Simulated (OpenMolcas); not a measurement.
Multiconfigurational calculation, with input and output: Cr⁴⁺

System: Cr⁴⁺, among 5 point charges of −1.3 e at 1.71 Å, trigonal bipyramid (D3h), axial distortion 0.89, whose field is part of the energies.
Method: state-averaged SS-CASPT2, IPEA shift 0.25, imaginary shift 0.1 hartree, closed shells 3s 3p correlated, active space 2 electrons in the shell 3d, basis ANO-RCC-VDZP, DKH2 scalar Hamiltonian, spin-orbit coupling by RASSI with atomic mean-field integrals (OpenMolcas).

Input:
```
&GATEWAY
Coord
1

Cr 0.0 0.0 0.0
Basis=ANO-RCC-VDZP
Group=NoSym
NoMove
AngMom=0.0 0.0 0.0
AMFI
XField
5 Angstrom 0
1.710000 0.000000 0.000000 -1.300000
-0.855000 1.480903 0.000000 -1.300000
-0.855000 -1.480903 0.000000 -1.300000
0.000000 0.000000 1.521900 -1.300000
0.000000 0.000000 -1.521900 -1.300000
&SEWARD
&RASSCF
FileOrb=start.orb
Symmetry=1
Spin=3
nActEl=2 0 0
Inactive=9
Ras2=5
CIRoot=10 10 1
SDav=10
CIMx=300
Iter=120 100
PrWF=0.3
OrbListing=Nothing
MaxOrb=0
>>> COPY $Project.JobIph JOB001
&RASSCF
FileOrb=start.orb
Symmetry=1
Spin=1
nActEl=2 0 0
Inactive=9
Ras2=5
CIRoot=15 15 1
SDav=15
CIMx=300
Iter=120 100
PrWF=0.3
OrbListing=Nothing
MaxOrb=0
>>> COPY $Project.JobIph JOB002
&RASSI
NrOfJobIphs=2 10 15
1 2 3 4 5 6 7 8 9 10
1 2 3 4 5 6 7 8 9 10 11 12 13 14 15
IphNames
JOB001
JOB002
EJob
SpinOrbit
DIPRint=1.0
SOCoupling=1000.0
Subsets=2
Property=9
'ANGMOM' 1 'ANGMOM' 2 'ANGMOM' 3 'MLTPL  1' 1 'MLTPL  1' 2 'MLTPL  1' 3
'AMFI' 1 'AMFI' 2 'AMFI' 3
SOProperty=3
'ANGMOM' 1 'ANGMOM' 2 'ANGMOM' 3
>>> COPY JOB001 $Project.JobIph
&CASPT2
Multistate=10 1 2 3 4 5 6 7 8 9 10
NoMult
Frozen=5
IPEA=0.25
Imaginary=0.1
MaxIter=60
WThr=0.0 0.3 0.05
PrWF=0.5
NoMix
>>> COPY JOB002 $Project.JobIph
&CASPT2
Multistate=15 1 2 3 4 5 6 7 8 9 10 11 12 13 14 15
NoMult
Frozen=5
IPEA=0.25
Imaginary=0.1
MaxIter=60
WThr=0.0 0.3 0.05
PrWF=0.5
NoMix
```

The file start.orb holds starting orbitals from an earlier step. A driver script formed the levels outside the program, from RASSI's spin-orbit matrix and the CASPT2 energies (for multi-state variants, the effective Hamiltonian), averaged over the components of each term or state. The log and the time are those of the CASPT2 step.

Hardware: 1 thread of Arm Neoverse V2, 24 GiB of memory available, shared host.

Run as:
```bash
OMP_NUM_THREADS=1 MOLCAS_MEM=1689 MOLCAS_PROJECT=a pymolcas a.inp > a.log  # once for each step of the input, in one work folder
```

Output (extracts):
```
--- CASPT2 ---
Orbital specifications:
      -----------------------

      Symmetry species                           1
                                                 a
      Frozen orbitals                            5
      Inactive orbitals                          4
      Active orbitals                            5
      Secondary orbitals                        20
      Deleted orbitals                           0
      Number of basis functions                 34
Type of calculation                        SS-CASPT2
      Fock operator                              state-specific
      IPEA shift                                 0.25
      Real shift                                 0.00
      Imaginary shift                            0.10
      The input orbitals will be transformed to quasi-canonical
Reference energy:       -1054.4628410993
      E2 (Non-variational):      -0.2315595651
      Shift correction:          -0.0000671221
      E2 (Variational):          -0.2316266873
      Total energy:           -1054.6944677866
      Residual norm:              0.0000003427
      Reference weight:           0.96373
      Contributions to the CASPT2 correlation energy
      Active & Virtual Only:         -0.0035980591
      One Inactive Excited:          -0.0787347728
      Two Inactive Excited:          -0.1492267332
Reference energy:       -1054.4628211916
      E2 (Non-variational):      -0.2315717592
      Shift correction:          -0.0000670360
      E2 (Variational):          -0.2316387952
      Total energy:           -1054.6944599868
      Residual norm:              0.0000003449
      Reference weight:           0.96373
      Contributions to the CASPT2 correlation energy
      Active & Virtual Only:         -0.0035927173
      One Inactive Excited:          -0.0787526060
      Two Inactive Excited:          -0.1492264360
::    CASPT2 Root  1     Total energy:  -1054.69446779
::    CASPT2 Root  2     Total energy:  -1054.69445999
::    CASPT2 Root  3     Total energy:  -1054.68801700
::    CASPT2 Root  4     Total energy:  -1054.68216497
::    CASPT2 Root  5     Total energy:  -1054.68216502
::    CASPT2 Root  6     Total energy:  -1054.65693557
::    CASPT2 Root  7     Total energy:  -1054.65734190
::    CASPT2 Root  8     Total energy:  -1054.62635603
::    CASPT2 Root  9     Total energy:  -1054.58600572
::    CASPT2 Root 10     Total energy:  -1054.58600563
--- CASPT2 ---
Orbital specifications:
      -----------------------

      Symmetry species                           1
                                                 a
      Frozen orbitals                            5
      Inactive orbitals                          4
      Active orbitals                            5
      Secondary orbitals                        20
      Deleted orbitals                           0
      Number of basis functions                 34
Type of calculation                        SS-CASPT2
      Fock operator                              state-specific
      IPEA shift                                 0.25
      Real shift                                 0.00
      Imaginary shift                            0.10
      The input orbitals will be transformed to quasi-canonical
Reference energy:       -1054.3875445148
      E2 (Non-variational):      -0.2435510322
      Shift correction:          -0.0000770300
      E2 (Variational):          -0.2436280623
      Total energy:           -1054.6311725771
      Residual norm:              0.0000002973
      Reference weight:           0.96075
      Contributions to the CASPT2 correlation energy
      Active & Virtual Only:         -0.0083709321
      One Inactive Excited:          -0.0785667913
      Two Inactive Excited:          -0.1566133089
Reference energy:       -1054.3875445143
      E2 (Non-variational):      -0.2435509972
      Shift correction:          -0.0000770309
      E2 (Variational):          -0.2436280281
      Total energy:           -1054.6311725424
      Residual norm:              0.0000002972
      Reference weight:           0.96075
      Contributions to the CASPT2 correlation energy
      Active & Virtual Only:         -0.0083709338
      One Inactive Excited:          -0.0785667740
      Two Inactive Excited:          -0.1566132893
::    CASPT2 Root  1     Total energy:  -1054.63117258
::    CASPT2 Root  2     Total energy:  -1054.63117254
::    CASPT2 Root  3     Total energy:  -1054.62838919
::    CASPT2 Root  4     Total energy:  -1054.61405793
::    CASPT2 Root  5     Total energy:  -1054.61415604
::    CASPT2 Root  6     Total energy:  -1054.59963843
::    CASPT2 Root  7     Total energy:  -1054.59976409
::    CASPT2 Root  8     Total energy:  -1054.59165408
::    CASPT2 Root  9     Total energy:  -1054.59160085
::    CASPT2 Root 10     Total energy:  -1054.56690603
::    CASPT2 Root 11     Total energy:  -1054.56705100
::    CASPT2 Root 12     Total energy:  -1054.54336596
::    CASPT2 Root 13     Total energy:  -1054.54336594
::    CASPT2 Root 14     Total energy:  -1054.53742507
::    CASPT2 Root 15     Total energy:  -1054.42616159
```

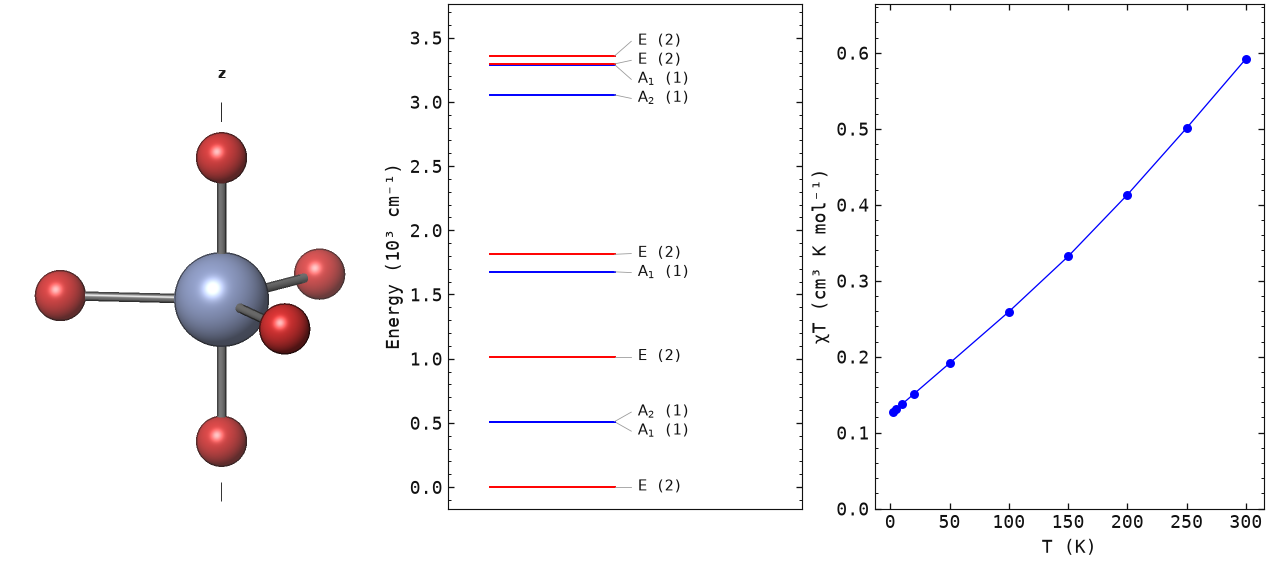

Figure 1. Cr⁴⁺ (3d²) among 5 point charges of −1.3 e at 1.71 Å, arranged as: trigonal bipyramid (D3h), axial distortion 0.89, with its levels and susceptibility. Labels give the representation in O, Td, D4 or D3 as the site allows (double group for half-integer spin) where it could be assigned and, in brackets, the degeneracy; spin-free states, where drawn, share the zero of the spin-orbit levels. Powder susceptibility by Van Vleck's formula. The ground level is E, doubly degenerate, 100 % from states of spin multiplicity 3. Its principal g values are 0.00, 0.00 and 1.99, easy-axis. The next level lies at 509 cm⁻¹ (A₁). χT is 0.127 cm³ K mol⁻¹ at 2 K and 0.592 at 300 K, an effective moment of 2.18 μB.

Summary:

```
                                 quantity                value
                                  outcome            converged
      energy of the lowest spin-free term  −1054.69447 hartree
    energy of the lowest spin-orbit level  −1054.69684 hartree
                CASPT2 correlation energy      −0.2316 hartree
largest spread among components of a term            89.2 cm⁻¹
                  lowest reference weight                0.956
                                wall time                1.8 s
                              peak memory             0.35 GiB
```

Notes:

The components of ³E, which symmetry makes degenerate, are split by 89 cm⁻¹ in CASPT2. This is an artefact; the levels of such states rest on averages and are uncertain by about as much. Limits: point charges lack covalency, field too small at true ligand charges.
